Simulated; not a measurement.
# GaN: thermopower against doping

GaN (space group P6₃mc, No. 186); a = 3.180 Å and c = 5.166 Å. The bands were computed in the unnamed code with LDA on 18 × 18 × 10 k-points. Transport follows from them with one relaxation time τ for all states and with bands that stay as they are when carriers are added. The cell is the measured one.

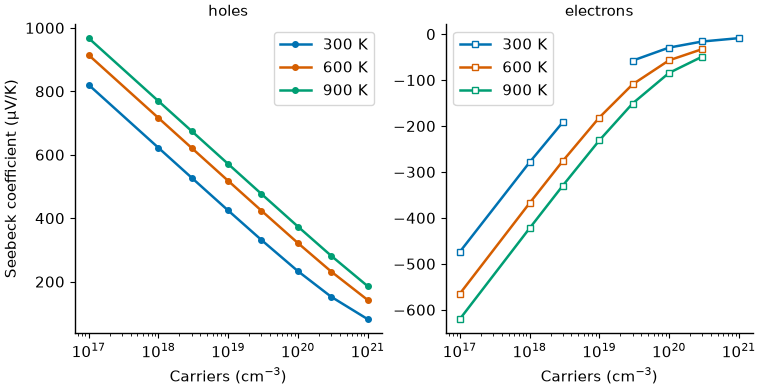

## Read from the plot

1. Which carriers give the larger |S| at 300 K and 10²⁰ cm⁻³?
2. What is S of holes at 10¹⁹ cm⁻³ and 300 K?
3. What does heating to 900 K do to it?
4. Why does |S| fall with doping?

## Answers

1. Holes: 233 µV/K against 29 µV/K.
2. About 424 µV/K.
3. |S| rises to 571 µV/K.
4. More carriers bring the Fermi level closer to the band of the holes or into it, so that each carries less energy relative to the Fermi level.

Points that the mesh of k-points doesn't resolve are missing. LDA gives this crystal a gap of 1.99 eV, against about 3.5 eV measured; with it the electrons at Γ come out too light, so |S| of electrons is probably too small here.

Measured cost of this study's runs, whether or not they are used above (unnamed code, LDA, GaN, 4 atoms, k-mesh 12×12×6, cutoff 420 eV), all on 4 threads of Arm Neoverse V1, shared host:

| run | dense mesh | wall time |
| --- | --- | --- |
| SCF | – | 2.5 s |
| SCF, dense-mesh levels and bands, from a saved state | 18×18×10 | 8.1 s |
| SCF and states at listed k-points, from a saved state | – | 4.3 s |
